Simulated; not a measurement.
# Atomic motion in the optical modes of H₂

H₂ in the orthorhombic space group Cmce. The arrows show how the atoms move in two of the vibrations at the zone centre; half a period later all arrows turn round. Modes computed with LDA by linear response.

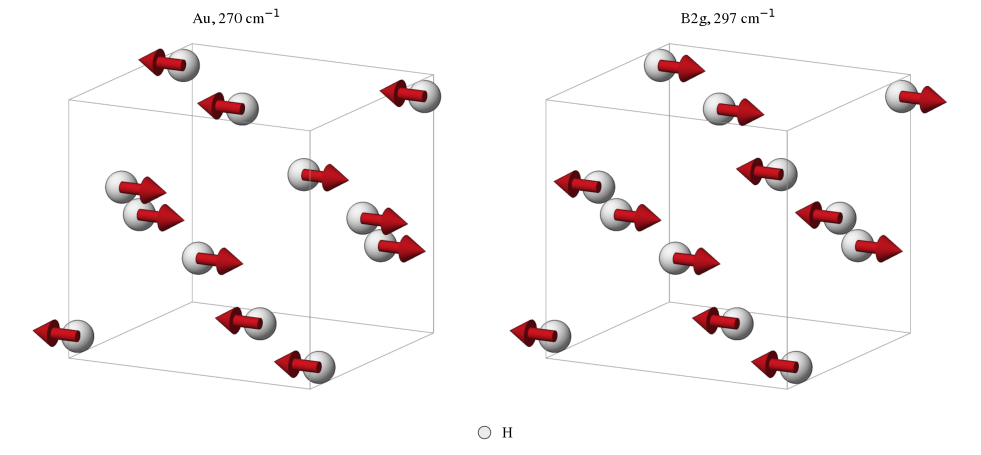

The Au mode at 270 cm⁻¹. The B2g mode at 297 cm⁻¹. It is seen in Raman scattering.

The structure is taken as given: this run doesn't tell whether it is the form that the compound takes at room conditions.

The run (DFPT phonons and Raman tensors, LDA, H, 4 atoms, k-mesh 8×8×6, cutoff 1006.8 eV) took 48 s on 2 threads of Intel Xeon Platinum 8375C at 2.90GHz (Ice Lake), shared host.
